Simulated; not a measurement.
# BaH2 (Pnma): F_H, q = +1, part 2 of 2

One charge state (+1) of a substitutional impurity in BaH2 (Pnma), run in a cell of 72 host atoms with 1 H taken out and 1 F put in.

Plane-wave PAW DFT, PBEsol; relaxation and single points of a defect supercell at fixed charge in a uniform background.

So far: The structure; Geometry, PBEsol.

## 2. Geometry, PBEsol (continued)

Level of this step: plane-wave PAW DFT, PBEsol; relaxation of all atoms of a defect supercell at fixed charge in a uniform background.

Step by step:

```csv
step,energy less that of the first step (eV),largest force component (eV/Å)
1,0.0000,0.5636
2,-0.4681,0.7171
3,-1.1100,0.3691
4,-1.1957,0.0785
5,-1.2052,0.0247
6,-1.2069,0.0150
```

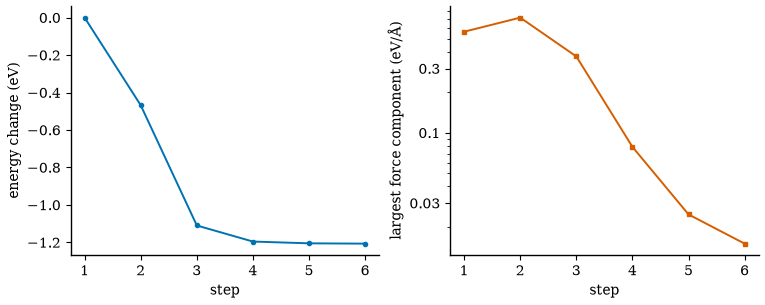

Energy and largest force along the relaxation.

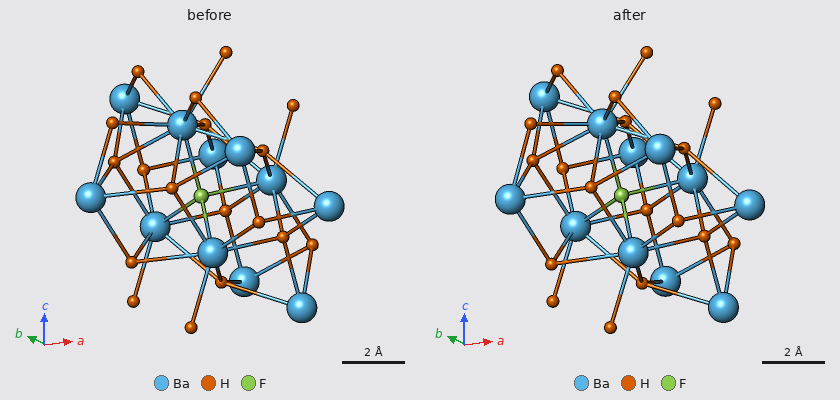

Before and after: the atoms that start within 5 Å of the centre. H19, which moves most, is ringed if it is among them.

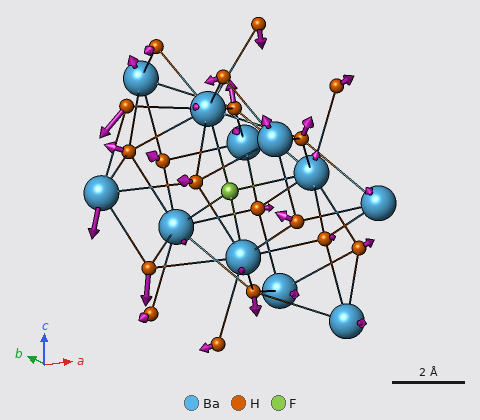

Displacements in the relaxation from the typed sites near the centre, exaggerated, the mean shift taken out; the longest in the cell stands for 0.12 Å.

The atoms that moved most (Å, from the sites as typed, ahead of the random displacement, the mean shift of all atoms taken out):

```csv
atom,dx,dy,dz,length
H19,-0.039,0.000,-0.110,0.117
H31,-0.039,0.000,-0.107,0.114
H56,0.045,0.003,0.098,0.108
H7,-0.035,-0.001,-0.101,0.107
H44,0.044,-0.001,0.087,0.097
H68,0.043,0.003,0.087,0.097
H6,0.015,0.000,-0.092,0.093
H21,-0.066,0.000,-0.066,0.093
```

The largest force component ends at 0.0150 eV/Å, within the tolerance of 0.02 eV/Å. The energy fell by 1.21 eV, counted from the randomly displaced start.

Neighbours of F23 at the end:

```csv
atom,distance (Å)
Ba13,2.565
Ba25,2.565
Ba16,2.567
Ba50,2.606
H72,3.064
H67,3.065
H60,3.068
H55,3.068
H20,3.119
```

## 3. Single point

This run also reports how far each state near the gap is spread, and the spin density at the nuclei.

The input, qp1_M1.point/input.yaml:

```yaml
crystal:
  checkpoint: "../qp1_M1.relax.run"
  host: checkpoint
total_charge: 1
basis:
  ecutwfc: 420
  xc_grid: 2
hamiltonian:
  xc: pbesol
kpoints:
  mp_grid: { grid: [1, 1, 1], shift: [0.25, 0.25, 0.25] }
magnetization:
  spin_polarized: true
  initial_magnetization: 1
  spin_locking: { lock_magnetization: hard }
scf:
  occupations: { method: fixed }
  max_iter: 60
output:
  forces: true
  eigenvalues: true
  charged_corrections:
    epsilon: [4.57, 4.49, 4.71]
    static_epsilon: [10.33, 10.22, 11.39]
    defect_position: [0.427458, 0.583333, 0.57157]
  eigenstates: { localisation: true }
  populations: true
  efg: {}
checkpoint:
  read: "../qp1_M1.relax.run"
  write: "../qp1_M1.point.run"
  compress: false
  write_wavefunctions: false
  write_every: 100000
```

Run with:

```
$ dft run input.yaml --threads 4 --pin off --max-ram 6594MiB --backend cpu --events-out ev --progress --plain --runs-dir out
```

Numbers of over 12 decimals in the logs are rounded to 6 here.

Output:

```text
[...]
crystal.checkpoint: the structure is that of <dir>, a `relax` run, at its step 6: its result, under pbesol at a charge of 1 e; 72 atoms read, 0 with a starting moment; crystal.structure_sha256 for this input is
Ba: output.efg is read without spin–orbit coupling, which moves field gradients at and beside such atoms by some per cent and up to a factor of two; PAW files take it under magnetization.noncollinear and magnetization.spin_orbit
[...]
Crystal: 72 atoms, lattice volume = 1263.394 Å³
Basis set: ecut = 420 eV, 24681 PW (Γ), exchange–correlation on 180×180×108 points (8 copies of the dense FFT grid, shifted against one another)
Bands: 219, of which v1, the nominal top of the filled ones, is band 147 counted from 1 (146 counted from 0)
Symmetry: 1 space group operations
[...]
k-points: 1
[...]
Stability of the state it starts from, as read at its close in the collinear treatment: not read negative (Ritz values of 1 − χ₀K, real part plus size of imaginary part, from 0.94 to 1.2, by its mixing steps under no symmetry); [...]
Starting moments: Σ|m| = 1 μB on 72 of 72 sites; this step starts from the density that it was given
[...]
SCF iter   1: F=—  HF=-142284.146600 eV  |F-HF|=—  |Δ(HF+E_count)|=         —  Δρ=1.78e-7 (↑1.46e-7 ↓1.78e-7)  dr2=1.93e-9  dr2_m=5.73e-11  M=1.000 μB ∫|m|=1.058 μB  β_m=0.30  ethr=2.06e-12  ⟨swp⟩=3.5  Hψ=1023  notcnv=0
[...]
SCF iter   2: F=-142284.146600 eV  HF=-142284.146600 eV  |F-HF|=1.46e-10  |Δ(HF+E_count)|=  2.91e-11  Δρ=1.01e-7 (↑8.84e-8 ↓1.01e-7)  dr2=5.89e-10  dr2_m=2.27e-11  M=1.000 μB ∫|m|=1.058 μB  ethr=1.00e-12  ⟨swp⟩=2.0  Hψ=598  notcnv=0
SCF 1 converged in 2 iterations: F = -142284.146600 eV  dr2 = 5.89e-10
[...]
SCF converged after 2 iterations
[...]
Magnetization: 1.0000 μB (147.0000 up, 146.0000 down)
Absolute magnetization: 1.0583 μB (∫|ρ↑−ρ↓|, with the PAW one-centre terms)
[...]
Per-site moments (μB) at R_I (Å): [(0.00171496, 1.053171), (0.00278158, 1.050067), (0.00278803, 1.052445), [... 69 left out ...]
Free energy (F): -142284.146600 eV
[...]
Internal energy: -142284.146600 eV  (E = F + TS)
E sigma→0 (E₀):  -142284.146600 eV
Fermi energy:    5.108400 (↑ 5.108400, ↓ 5.074116) eV
[...]
--- Forces (eV/Å), atoms counted from 1 ---
  atom   1  Ba    -0.00715212    -0.00003991     0.00614655
  atom   2  Ba    -0.00907592    -0.00002624     0.00005187
  [... 10 atoms left out ...]
  atom  13  Ba    -0.00315727     0.00225673     0.01097721
  [... 2 atoms left out ...]
  atom  16  Ba    -0.01284767     0.00271024    -0.00829335
  [... 3 atoms left out ...]
  atom  20  H      0.00039574    -0.00245825    -0.00130870
  [... 2 atoms left out ...]
  atom  23  F     -0.00058593     0.00102414     0.00272341
  [... 1 atom left out ...]
  atom  25  Ba    -0.00330371    -0.00059732     0.01494268
  [... 24 atoms left out ...]
  atom  50  Ba    -0.00228402     0.00323283    -0.01498328
  [... 4 atoms left out ...]
  atom  55  H      0.00023722     0.00513867    -0.00326189
  [... 4 atoms left out ...]
  atom  60  H      0.00061129    -0.00218142    -0.00191484
  [... 6 atoms left out ...]
  atom  67  H      0.00133872    -0.00454699    -0.00221004
  [... 4 atoms left out ...]
  atom  72  H     -0.00153764     0.00208335    -0.00283184
  max |Σ_I F_I| component: 7.06e-6 eV/Å
--- PAW observables at the nuclei: V_zz in 10²¹ V/m², potentials from the cell's mean, atoms counted from 1 ---
  [... 24 lines on atoms farther from the defect left out ...]
  atom  13  Ba V_zz =    +8.268758   η = 0.4202   by run symmetry: allowed
            electrostatic potential = -9621.641821 V   contact ρ = 2062642.412459 e/Å³   contact ρ_s (e/Å³): all electrons -0.042245, valence -0.045091
  [... 4 lines on atoms farther from the defect left out ...]
  atom  16  Ba V_zz =    +5.986329   η = 0.5956   by run symmetry: allowed
[...]
atom  20  H  V_zz =    -0.023604   η = 0.2352   by run symmetry: allowed
[...]
atom  23  F  V_zz =    +0.779301   η = 0.8590   by run symmetry: allowed
[...]
atom  25  Ba V_zz =    +8.177439   η = 0.4021   by run symmetry: allowed
[...]
atom  50  Ba V_zz =    +5.672345   η = 0.7943   by run symmetry: allowed
[...]
atom  55  H  V_zz =    -0.026538   η = 0.5435   by run symmetry: allowed
[...]
atom  60  H  V_zz =    +0.063311   η = 0.7217   by run symmetry: allowed
[...]
atom  67  H  V_zz =    -0.026195   η = 0.5510   by run symmetry: allowed
[...]
atom  72  H  V_zz =    +0.063752   η = 0.7620   by run symmetry: allowed
[...]
F Makov-Payne    = n/a  (the rows are of the electrons' constant alone; dft place-levels tells what screens the charge)
[...]
--- Band table (eV) ---
[...]
--- Löwdin populations: 72 sites ---
  site symbol       q [e]    m [muB]
     0     Ba      8.4653     0.0004
     1     Ba      8.4651    -0.0008
  [... 10 atoms left out ...]
    12     Ba      8.4308     0.0009
  [... 2 atoms left out ...]
    15     Ba      8.4350     0.0007
  [... 3 atoms left out ...]
    19      H      1.6139     0.0067
  [... 2 atoms left out ...]
    22      F      7.7730     0.0003
  [... 1 atom left out ...]
    24     Ba      8.4312     0.0013
  [... 24 atoms left out ...]
    49     Ba      8.4328     0.0012
  [... 4 atoms left out ...]
    54      H      1.6107     0.0099
  [... 4 atoms left out ...]
    59      H      1.6510     0.0089
  [... 6 atoms left out ...]
    66      H      1.6104     0.0112
  [... 4 atoms left out ...]
    71      H      1.6505     0.0097
  spilling = 0.020215 (of n_electrons = 293.000000)
```

It took 27 s on 4 threads of AMD EPYC 7R43, shared host; peak memory 2.9 GiB; 100 s of CPU time.

States next to the filling edge at the first k-point, on the run's own zero (eigenstates.tsv). The participation number counts the atoms that a state is spread over, of 72; bands count from 0.

```csv
spin,band,energy (eV),occupation,participation,largest share on,share
down,140,4.710,1.00,41.5,H57,0.06
down,141,4.721,1.00,41.9,H45,0.06
down,142,4.735,1.00,49.4,H30,0.04
down,143,4.870,1.00,35.8,H55,0.05
down,144,4.942,1.00,37.7,H20,0.05
down,145,5.074,1.00,45.9,H41,0.05
down,146,5.179,0.00,45.1,H56,0.04
down,147,8.116,0.00,67.8,Ba2,0.02
down,148,8.156,0.00,67.7,Ba37,0.02
down,149,8.324,0.00,64.8,Ba52,0.03
down,150,8.356,0.00,58.2,Ba27,0.03
up,141,4.683,1.00,40.2,H30,0.05
up,142,4.695,1.00,34.0,H60,0.06
up,143,4.821,1.00,35.1,H55,0.05
up,144,4.896,1.00,38.1,H20,0.05
up,145,5.040,1.00,43.8,H41,0.05
up,146,5.108,1.00,51.7,H56,0.03
up,147,8.108,0.00,67.8,Ba2,0.02
up,148,8.149,0.00,67.7,Ba37,0.02
up,149,8.316,0.00,64.2,Ba52,0.03
up,150,8.347,0.00,57.2,Ba27,0.03
up,151,8.360,0.00,59.0,H57,0.03
```

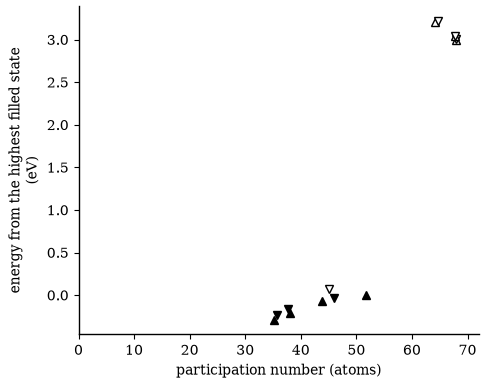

States next to the filling edge at the first k-point: energy against spread. Filled marks are occupied, open marks empty; triangles up and down are the spins.

Under PBEsol at one point at (¼, ¼, ¼), the highest filled state is spin up, spread over 52 of 72 atoms, and the lowest empty one, 0.07 eV above it, is spin down, spread over 45 of 72 atoms.

Valence electrons by atom (Löwdin), nearest atoms first, with the excess over far atoms of the same element, which can also hold differences between inequivalent host sites (the log counts sites from 0):

```csv
atom,distance from the centre (Å),electrons,excess
F23,0.02,7.773,-
Ba16,2.55,8.435,-0.030
Ba25,2.57,8.431,-0.034
Ba13,2.57,8.431,-0.034
Ba50,2.62,8.433,-0.032
H67,3.06,1.610,-0.011
H55,3.07,1.611,-0.011
H72,3.08,1.650,0.029
```

The atoms' spheres hold 0.90 of the 1 μB, none over 0.04 μB.

Contact couplings A = (2/3) μ0 ge μB gN μN ρs / (2S h), for each element's most abundant magnetic isotope:

```csv
atom,isotope,distance from the centre (Å),contact spin density (e/Å³),A (MHz)
H56,1H,6.45,0.0835,55.3
H68,1H,7.65,0.0816,54.1
H44,1H,7.65,0.0811,53.7
H59,1H,6.64,0.0807,53.4
H12,1H,7.80,0.0792,52.4
H71,1H,7.80,0.0788,52.2
H47,1H,7.80,0.0780,51.7
H24,1H,5.20,0.0778,51.5
H36,1H,5.21,0.0774,51.3
H5,1H,6.60,0.0770,51.0
```

From the caveats of place-levels on the PBEsol run of this state at one point at (¼, ¼, ¼), each cut to its opening words:

- charge +1 (1 μB): how wide its charge is, is not read beside other atoms or cores, and a band state would take no correction
- charge +1 (1 μB): a band-filling correction moves a carrier to the host's band edge, which changes its energy by -0.178 eV
- charge +1 (1 μB): its alignment with the host at atomic sites is doubtful: the mean over the far sites moves by +0.1223 eV from their farther parts to their nearer, more than [...]
- charge +1 (1 μB): its displacements don't fall off away from the defect: farther atoms stand 0.063 Å off the host's places

## 4. Summary of results

```
charge                                                                 : +1
total moment                                                           : 1.00 μB, locked in the input
energy gained in the first finished relaxation of this state as set up : 1.21 eV, from the randomly displaced start
largest displacement from the ideal sites                              : 0.12 Å
neighbours of F23                                                      : Ba 2.56, Ba 2.57, Ba 2.57, Ba 2.61, H 3.06, H 3.06, H 3.07, H 3.07, H 3.12 Å
move of F23 off its site                                               : 0.01 Å
highest filled state at the first k-point                              : spin up, spread over 52 of 72 atoms
lowest empty state at the first k-point                                : 0.07 eV above it, spin down, spread over 45 of 72 atoms
```

**Reading.** At charge +1 the cell relaxes by 1.21 eV from its start (a figure that depends in part on that start) in its first finished relaxation; after the last one (PBEsol) atoms stand up to 0.12 Å from the ideal sites; at the first k-point the highest filled state is spread over 52 of 72 atoms and the lowest empty one lies 0.07 eV above it. place-levels (PBEsol) holds charge +1 at 1 μB, and puts (+1/0) at -0.06 eV (with band filling) above the valence top, with a gap of 2.50 eV. The energy fell by 1.207 eV from the randomly displaced start; against the sites as typed, H19 ends farthest off, by 0.12 Å, once the mean shift is taken out. Under PBEsol at one point at (¼, ¼, ¼), the place-levels run that reads this state adds a band-filling term of -0.18 eV, which it does where it finds carriers beyond a band edge of the host. Under PBEsol the spin or a carrier reads as spread out; as far as it is, those hyperfine couplings shrink as the cell grows and aren't those of a centre alone. Keep in mind: one k-point off the zone centre stands for the whole zone; the images are only 7.7 Å apart; PBEsol makes the gap too small and tends to spread out bound carriers; spin–orbit coupling, which can matter with heavy atoms, is left out.

[Logs are printed without paths, hosts, clocks, repeated set-up lines and the standing remarks that a program may print on its own settings, such as how far it seeks lower states.]

[Hosts, paths, dates, database ids (printed as entryN), source tags and the programs' standing remarks are cut or masked in the printed files.]

[A defect's name tells the site on which it was built; relaxed atoms can leave that site.]

[For some hosts the program warned that the k-mesh of the response run may be too coarse for force constants and the static dielectric constant; such warnings are not shown here.]
